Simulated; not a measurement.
# LaBi2ClO4: from the listed structure to its properties, part 4 of 4

Aim: for LaBi2ClO4, find the equilibrium cell and see whether it has a gap, which orbitals make up the states near it and how charge is shared.

DFT LDA, scalar-relativistic, plane waves, PAW.

## (5) Static run: bands, density of states and charges

Contents of input.yaml:

```yaml
crystal:
  lattice:
    - [3.8980980696, 0.0, 0.0]
    - [0.0, 3.8980980696, 0.0]
    - [0.0, 0.0, 8.8706755688]
  atoms:
    - { symbol: La, position: [0.0, 0.0, 0.0] }
    - { symbol: Bi, position: [0.5, 0.5, 0.2891694638] }
    - { symbol: Bi, position: [0.5, 0.5, 0.7108305362] }
    - { symbol: Cl, position: [0.0, 0.0, 0.5] }
    - { symbol: O, position: [0.0, 0.5, 0.1683483047] }
    - { symbol: O, position: [0.0, 0.5, 0.8316516953] }
    - { symbol: O, position: [0.5, 0.0, 0.1683483047] }
    - { symbol: O, position: [0.5, 0.0, 0.8316516953] }
basis:
  ecutwfc: 420
kpoints:
  mp_grid: { grid: [8, 8, 4] }
  band_path:
    path:
      - [[0.0, 0.0, 0.0], [0.0, 0.5, 0.0], [0.5, 0.5, 0.0], [0.0, 0.0, 0.0], [0.0, 0.0, 0.5], [0.0, 0.5, 0.5], [0.5, 0.5, 0.5], [0.0, 0.0, 0.5]]
      - [[0.0, 0.5, 0.0], [0.0, 0.5, 0.5]]
      - [[0.5, 0.5, 0.0], [0.5, 0.5, 0.5]]
    npoints: 14
hamiltonian:
  xc: lda
scf:
  occupations: { method: gaussian, width: 0.02 }
  n_extra_bands: 20
output:
  forces: true
  stress: true
  eigenvalues: true
  populations: true
  dos: { projected: true, de: 0.02, nscf_kmesh: { grid: [12, 12, 6] } }
  bader: true
  write_density: true
  write_potential: true
  elf: true
  volumetric_format: npy
```

On the command line:

```console
dft run input.yaml --threads 2 --pin off --max-ram 5120MiB --backend cpu --events-out ev --progress --plain --runs-dir out
```

Log:

```text
Warning: RAYON_NUM_THREADS=2 ignored (pool sized by the plan → 2); use --threads N
La: projections on atomic orbitals take those of the free atom [Kr 4d10] 4f0 5s2 5p6 5d1 6s2, of charge +0.00 (hamiltonian.pseudopotentials.projection_atoms); the dataset's partial waves leave at most 1.9e-5 of an orbital's norm unspanned inside its sphere
scf.n_extra_bands = 20 over 36 filled bands (N_el = 72.0): the run solves 56 bands
Engine: dft, x86_64-unknown-linux-gnu
Pseudopotentials: kind: paw
Pseudopotential: La, paw, valence charge 11, recommended cutoff 420 eV (normal), La.paw
Pseudopotential: Bi, paw, valence charge 15, recommended cutoff 420 eV (normal), Bi.paw
Pseudopotential: Cl, paw, valence charge 7, recommended cutoff 420 eV (normal), Cl.paw
Pseudopotential: O, paw, valence charge 6, recommended cutoff 420 eV (normal), O.paw
Functional definition: SPW92
  exchange = slater_x
  correlation = pw_c
Crystal: 8 atoms, lattice volume = 134.791 Å³
Basis set: ecut = 420 eV, 2653 PW (Γ)
Bands: 56, of which v1, the nominal top of the filled ones, is band 36 counted from 1 (35 counted from 0)
Symmetry: 16 space group operations
Space group: P4/mmm (ITA 123), of the structure as read, at distance tolerance 5.1e-5 Å
k-points: 45 of 256
Non-local potential: La, projectors of the file, l = 0: 3, l = 1: 2, l = 2: 2, l = 3: 3
Non-local potential: Bi, projectors of the file, l = 0: 2, l = 1: 2, l = 2: 2, l = 3: 2
Non-local potential: Cl, projectors of the file, l = 0: 2, l = 1: 2, l = 2: 2
Non-local potential: O, projectors of the file, l = 0: 2, l = 1: 2, l = 2: 1
PAW form: soft (Blöchl's): semilocal exchange-correlation on the pseudo side does not see the compensation charge
PAW frozen core: La, regenerated for the run's functional, and the local potential with it (the file was generated under x = pbe(κ = 0.804, μ = 0.2195149727645171), c = pbe(β = 0.06672455060314922))
PAW frozen core: Bi, regenerated for the run's functional, and the local potential with it (the file was generated under x = pbe(κ = 0.804, μ = 0.2195149727645171), c = pbe(β = 0.06672455060314922))
PAW frozen core: Cl, regenerated for the run's functional, and the local potential with it (the file was generated under x = pbe(κ = 0.804, μ = 0.2195149727645171), c = pbe(β = 0.06672455060314922))
PAW frozen core: O, regenerated for the run's functional, and the local potential with it (the file was generated under x = pbe(κ = 0.804, μ = 0.2195149727645171), c = pbe(β = 0.06672455060314922))
PAW one-centre angular grid: La, 590 points (default); XC on 64 Gauss nodes
PAW one-centre angular grid: Bi, 590 points (default); XC on 64 Gauss nodes
PAW one-centre angular grid: Cl, 110 points (default); XC on 64 Gauss nodes
PAW one-centre angular grid: O, 110 points (default); XC on 64 Gauss nodes
Initial density: superposition of atomic densities (neutral atoms: chi_scale 0, normalization atom), corrected by the library's trained network
Initial wavefunctions: pseudopotential atomic-orbital guess
Functional: x = slater, c = lda
SCF iter   1: F=—  HF=-33519.296809 eV  |F-HF|=—  |Δ(HF+E_count)|=         —  Δρ=1.45e-2  dr2=2.75e-1  ethr=1.77e-3  ⟨swp⟩=6.0  Hψ=11035  notcnv=0  defer=36
preconditioner: auto → Resta (q_TF=auto, 2.458 Å⁻¹)  ε∞=3.4  [insulator: Δε(μ)=0.966 eV  Ē_g=17.418 eV  σ=0.020 eV  W_gap=1.00  n_scr=38 (ndim 8)  ℏωp=26.8 eV  f_vac=0.014  D(μ)=0.00/eV (n_scr^D=0)  ε∞_Penn≈3.4]
SCF iter   2: F=—  HF=-33519.239569 eV  |F-HF|=—  |Δ(HF+E_count)|=   5.72e-2  Δρ=6.14e-3  dr2=4.17e-2  ethr=3.83e-4  ⟨swp⟩=2.0  Hψ=3893  notcnv=0  defer=671
SCF iter   3: F=—  HF=-33519.231062 eV  |F-HF|=—  |Δ(HF+E_count)|=   8.51e-3  Δρ=1.99e-3  dr2=4.00e-3  ethr=5.79e-5  ⟨swp⟩=2.0  Hψ=2805  notcnv=0  defer=671
SCF iter   4: F=—  HF=-33519.229953 eV  |F-HF|=—  |Δ(HF+E_count)|=   1.11e-3  Δρ=5.70e-4  dr2=4.16e-4  ethr=5.55e-6  ⟨swp⟩=2.1  Hψ=3372  notcnv=0  defer=671
SCF iter   5: F=—  HF=-33519.229864 eV  |F-HF|=—  |Δ(HF+E_count)|=   8.91e-5  Δρ=9.46e-5  dr2=1.33e-5  ethr=5.78e-7  ⟨swp⟩=2.0  Hψ=2773  notcnv=0  defer=671
SCF iter   6: F=—  HF=-33519.229865 eV  |F-HF|=—  |Δ(HF+E_count)|=   1.16e-6  Δρ=2.52e-5  dr2=9.77e-7  ethr=1.84e-8  ⟨swp⟩=2.1  Hψ=3155  notcnv=0  defer=671
SCF iter   7: F=-33519.229865 eV  HF=-33519.229865 eV  |F-HF|=1.68e-8  |Δ(HF+E_count)|=   2.64e-7  Δρ=5.85e-6  dr2=6.59e-8  ethr=1.39e-10  ⟨swp⟩=15.2  Hψ=21611  notcnv=0
SCF 1 converged in 7 iterations: F = -33519.229865 eV  dr2 = 6.59e-8
NSCF: frozen V_eff on 129 k-points
NSCF: frozen V_eff on 112 k-points
SCF converged after 7 iterations
Free energy (F): -33519.229865 eV
Harris-Foulkes:  -33519.229865 eV  (|F-HF|=1.68e-8)
Internal energy: -33519.229865 eV  (E = F + TS)
E sigma→0 (E₀):  -33519.229865 eV
Fermi energy:    9.432102 eV
--- Per-component energies (eV) ---
  E_band       = -182.354478
  E_kinetic    = 1659.800414
  E_local      = -5083.795638  (includes V_loc(G=0)·N_el)
  E_nonlocal   = 1467.739663
  E_hartree    = 1752.474917
  E_xc         = -838.696908
  E_vxc        = -935.407088  (∫ρ·V_xc dr)
  E_paw        = -27166.322807  (= ΣΔE_a)
  E_vpaw       = -795.656865  (= ΣTr[D̂ρ^β])
  E_aug_tail   = 0.008910  (compensation charges beyond the density's cutoff)
  E_ewald      = -5311.329540
  E_core_change = 0.891124  (= ΣΔE_core)
  E_smearing   = -0.000000  (= −TS)
  E_closure    = 0.000000  (closes the sum)
  Σ components = -33519.229865   (vs F -33519.229865, Δ=0.00e0)
--- Forces (eV/Å), atoms counted from 1 ---
  atom   1  La     0.00000000    -0.00000000     0.00000000
  atom   2  Bi     0.00000000     0.00000000    -0.00123691
  atom   3  Bi     0.00000000     0.00000000     0.00123691
  atom   4  Cl     0.00000000     0.00000000     0.00000000
  atom   5  O      0.00000000     0.00000000     0.00067220
  atom   6  O      0.00000000     0.00000000    -0.00067220
  atom   7  O      0.00000000     0.00000000     0.00067220
  atom   8  O      0.00000000     0.00000000    -0.00067220
  max |Σ_I F_I| component: 2.17e-19 eV/Å
--- Stress (GPa, compression-positive) ---
       -0.001428       0.000000       0.000000
        0.000000      -0.001428       0.000000
        0.000000       0.000000      -0.004737
  P = ⅓ Tr σ = -0.0025 GPa (-0.025 kbar)
--- Band table (eV; the first three rows and the last of 45) ---
  k-point 0: bands = ["-20.3879", "-12.9001", "-12.8964", "-12.7520", "-12.7264", "-12.7264", "-12.7176", "-12.7156", "-12.7156", "-12.6042", "-12.6033", "-9.2153", "-8.5329", "-6.5093", "-6.2953", "-4.8477", "-4.1248", "-4.1248", "-3.1820", "0.8672", "1.2494", "4.6347", "4.6347", "5.1444", "5.1444", "6.3729", "6.7257", "7.2603", "7.3599", "7.3599", "7.7640", "7.7640", "7.7923", "8.4328", "8.4328", "8.4928", "9.9955", "12.9208", "14.4881", "14.4881", "14.5030", "14.5619", "14.6994", "14.6994", "14.8793", "14.9272", "14.9272", "15.1527", "15.5714", "15.5714", "15.8900", "15.9216", "16.7475", "18.0283", "18.0914", "19.7883"]
  k-point 1: bands = ["-20.3879", "-12.8996", "-12.8969", "-12.7519", "-12.7260", "-12.7260", "-12.7177", "-12.7160", "-12.7160", "-12.6042", "-12.6033", "-9.2239", "-8.5193", "-6.5093", "-6.2953", "-4.8717", "-4.1248", "-4.1248", "-3.1546", "0.8427", "1.2600", "4.5922", "4.5922", "5.2076", "5.2076", "6.3756", "6.7983", "7.2475", "7.3314", "7.3314", "7.7712", "7.7712", "7.7863", "8.3477", "8.4235", "8.4235", "10.1898", "12.6401", "14.4447", "14.4447", "14.5030", "14.6556", "14.8169", "14.8169", "14.8774", "14.9702", "14.9702", "15.1350", "15.4729", "15.4729", "15.9216", "16.0297", "17.0202", "17.7856", "17.9523", "19.7513"]
  k-point 2: bands = ["-20.3879", "-12.8988", "-12.8976", "-12.7518", "-12.7255", "-12.7255", "-12.7177", "-12.7164", "-12.7164", "-12.6042", "-12.6033", "-9.2321", "-8.5059", "-6.5092", "-6.2954", "-4.8952", "-4.1247", "-4.1247", "-3.1278", "0.8193", "1.2694", "4.5568", "4.5568", "5.2647", "5.2647", "6.3787", "6.8800", "7.2374", "7.3026", "7.3026", "7.7779", "7.7779", "7.7811", "8.2042", "8.4138", "8.4138", "10.3980", "12.3570", "14.4212", "14.4212", "14.5030", "14.7375", "14.8680", "14.8680", "14.8756", "15.1204", "15.1870", "15.1870", "15.2472", "15.2472", "15.9216", "16.2005", "17.3461", "17.5229", "17.7707", "19.7151"]
  k-point 44: bands = ["-20.2218", "-12.8395", "-12.8395", "-12.8394", "-12.8394", "-12.7041", "-12.6686", "-12.6448", "-12.6394", "-12.6381", "-12.6375", "-8.1041", "-8.1041", "-7.2312", "-7.2312", "-4.4779", "-4.3321", "-3.2552", "-3.2552", "-1.5059", "-1.4336", "5.2521", "5.2521", "5.5121", "5.8637", "6.4341", "6.5724", "6.5724", "7.1552", "7.1552", "7.3354", "7.4226", "8.1549", "8.2399", "8.4289", "8.6297", "13.1749", "13.1749", "13.4676", "13.9020", "14.2519", "14.2519", "14.4996", "14.4996", "14.5065", "14.6853", "14.6853", "15.0341", "15.2094", "16.5990", "16.7989", "17.8297", "18.3329", "18.3329", "19.2269", "20.8447"]
--- Löwdin populations: 8 sites ---
  site symbol       q [e]
     0     La     10.2175
     1     Bi     13.6599
     2     Bi     13.6599
     3     Cl      7.4762
     4      O      6.6759
     5      O      6.6759
     6      O      6.6759
     7      O      6.6759
  spilling = 0.003929 (of n_electrons = 72.000000)
--- Bader charges: 8 sites ---
  site symbol  charge [e]  shift [e]
     0     La      2.0881     0.0002
     1     Bi      1.7655     0.0004
     2     Bi      1.7654     0.0004
     3     Cl     -0.7215     0.0000
     4      O     -1.2244     0.0003
     5      O     -1.2244     0.0003
     6      O     -1.2244     0.0003
     7      O     -1.2244     0.0003
  estimated error of the sums over rays = 1.8e-4 e
```

Wall time 2 min (2 threads of Intel Xeon at 2.50GHz (Skylake/Cascade Lake), shared host); peak memory 0.84 GiB.

By site:

```csv
atom,Löwdin electrons,Bader charge (e),Bader volume (Å³)
La1,10.22,+2.09,17.1
Bi2,13.66,+1.77,19.6
Bi3,13.66,+1.77,19.6
Cl4,7.48,-0.72,26.9
O5,6.68,-1.22,12.9
O6,6.68,-1.22,12.9
O7,6.68,-1.22,12.9
O8,6.68,-1.22,12.9
```

The Löwdin counts miss 0.28 of the 72 electrons, which the atomic orbitals do not span, so they are no charges.

bands.tsv at the labelled points (eV, zero at the valence-band top; the bands nearest the gap):

```
point  band 33  band 34  band 35  band 36  band 37  band 38  band 39  band 40
    Γ    -1.08    -0.44    -0.44    -0.38     1.13     4.05     5.62     5.62
    X    -0.80    -0.55    -0.22    -0.20     3.32     4.50     5.07     5.38
    M    -0.71    -0.63    -0.44    -0.24     3.75     4.23     4.23     5.37
    Γ    -1.08    -0.44    -0.44    -0.38     1.13     4.05     5.62     5.62
    Z    -1.09    -0.66    -0.45    -0.45     1.53     3.49     5.55     5.55
    R    -0.87    -0.56    -0.38     0.00     3.88     4.85     4.90     5.07
    A    -0.71    -0.63    -0.44    -0.24     4.31     4.31     4.60     5.03
    Z    -1.09    -0.66    -0.45    -0.45     1.53     3.49     5.55     5.55
    X    -0.80    -0.55    -0.22    -0.20     3.32     4.50     5.07     5.38
    R    -0.87    -0.56    -0.38     0.00     3.88     4.85     4.90     5.07
    M    -0.71    -0.63    -0.44    -0.24     3.75     4.23     4.23     5.37
    A    -0.71    -0.63    -0.44    -0.24     4.31     4.31     4.60     5.03
```

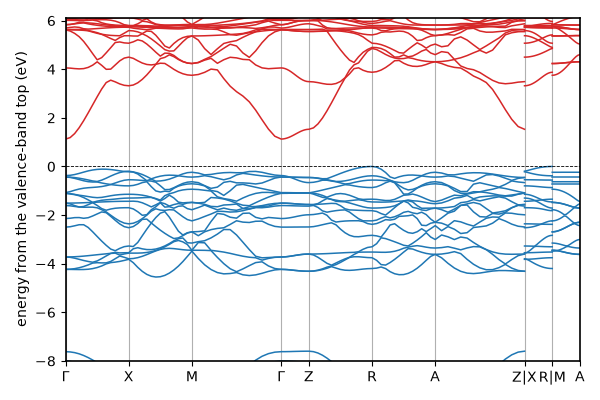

Bands along the path; filled bands blue, empty bands red. Deeper bands lie below the window drawn.

Counts of states by energy window (eV from the valence-band top), total and by projection:

```csv
from,to,total,La 5d,La 4f,Bi 6p,Cl 3p,O 2p
-8,-7,0.24,0.00,0.00,0.01,0.01,0.02
-7,-6,0.00,0.00,0.00,0.00,0.00,0.00
-6,-5,0.00,0.00,0.00,0.00,0.00,0.00
-5,-4,2.88,0.17,0.01,0.81,0.36,1.42
-4,-3,4.89,0.24,0.03,1.05,0.53,2.82
-3,-2,4.40,0.24,0.03,0.44,0.63,2.78
-2,-1,10.18,0.34,0.06,0.29,3.44,5.50
-1,0,7.65,0.14,0.17,0.26,0.51,5.96
0,1,0.00,0.00,0.00,0.00,0.00,0.00
1,2,0.11,0.00,0.00,0.07,0.00,0.01
2,3,0.32,0.01,0.00,0.19,0.02,0.04
3,4,1.62,0.15,0.03,0.95,0.04,0.18
4,5,4.16,0.52,0.29,2.08,0.09,0.56
5,6,14.16,0.70,9.85,2.27,0.16,0.62
6,7,7.66,1.17,3.28,1.73,0.11,1.02
```

Below -8 eV lie 42 or so more states.

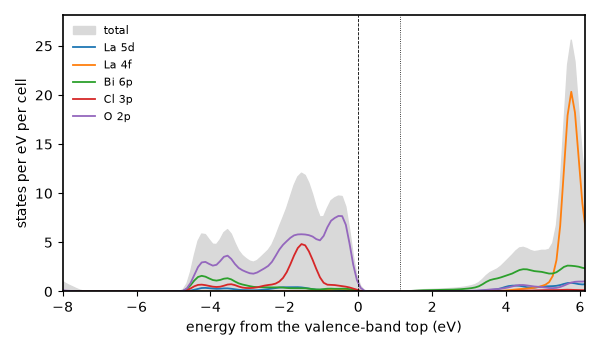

Total and projected density of states, smoothed over about 0.40 eV. The dotted line marks the lowest empty level found on the path.

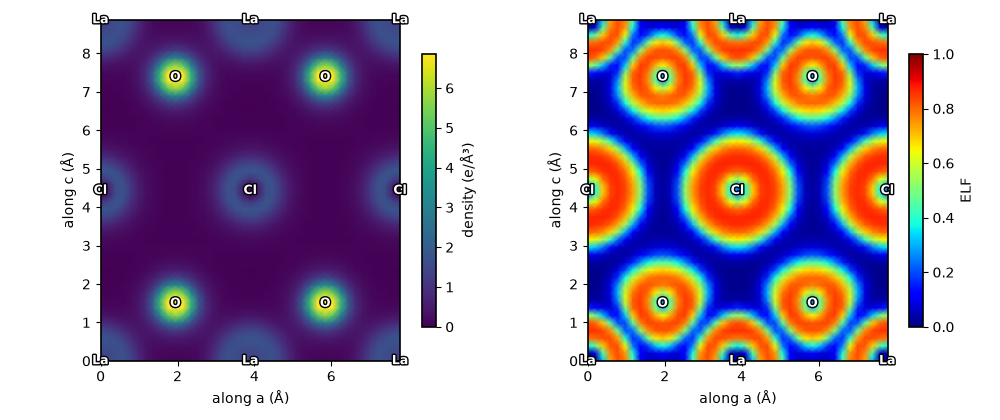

Density (left) and ELF (right) in a lattice plane of the grid's cell (edges 3.90 and 8.87 Å, at 0.000 of the third edge), which holds La and Cl and O. Only atoms in the plane are labelled. Both are smooth fields of the valence electrons: close to the nuclei they are not physical.

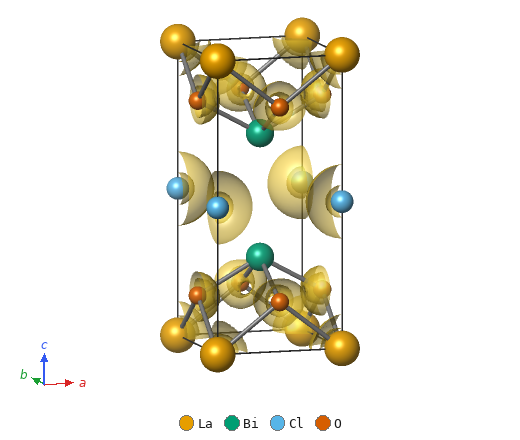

Surface of ELF = 0.79, drawn in one cell.

The highest ELF values outside the cores: 0.87 in the shell around Cl, 0.8 Å from Cl; 0.85 in the shell around O, 0.6 Å from O; 0.52 beside Bi, off the lines to its neighbours, 1.2 Å from Bi.

## (6) What came out

What follows sums up all 4 parts. Changes of volume or cell count from the first structure of part 1.

```
            quantity                                                                      value
        relaxed cell  a = 3.898 Å, b = 3.898 Å, c = 8.871 Å, α = 90.00°, β = 90.00°, γ = 90.00°
space group (0.01 Å)                                                           P4/mmm (No. 123)
              volume                                                              16.85 Å³/atom
                 gap                                              1.13 eV, indirect on the path
       Bader charges                                    La +2.09, Bi +1.77, Cl -0.72, O -1.22 e
```

What this shows: Relaxation lowered the volume by 9.2 %. Against the measured lattice constant a of LaBi2ClO4, 3.9863 Å (300 K; ceramic; “Ultra-fast Oxygen Conduction in Sill\'en Oxychlorides”, 2024, arxiv:2406.07723), the calculated 3.898 Å is off by -2.2 %. Measured lattice constant c of LaBi2ClO4: 9.1063 Å (300 K; ceramic; “Ultra-fast Oxygen Conduction in Sill\'en Oxychlorides”, 2024, arxiv:2406.07723). This calculation gives 8.871 Å (-2.6 %). That is the cell relaxed with LDA, without thermal expansion or zero-point motion. The gap is 1.13 eV, with the valence top at R and the conduction bottom at Γ on the path. Of the projected weight, the top eV of the valence band is O 2p (79 %), and the lowest eV of the conduction band Bi 6p (68 %) and O 2s (9 %). Bader charges of up to 2.1 e point to polar bonding. These runs have no spin-orbit coupling; with Bi, La it would split and shift bands.

These are semilocal Kohn-Sham gaps, which aren't the measured quantity. Such gaps usually fall short of the measured ones; spin-orbit coupling, left out here, narrows gaps with Bi, so the two errors partly cancel.
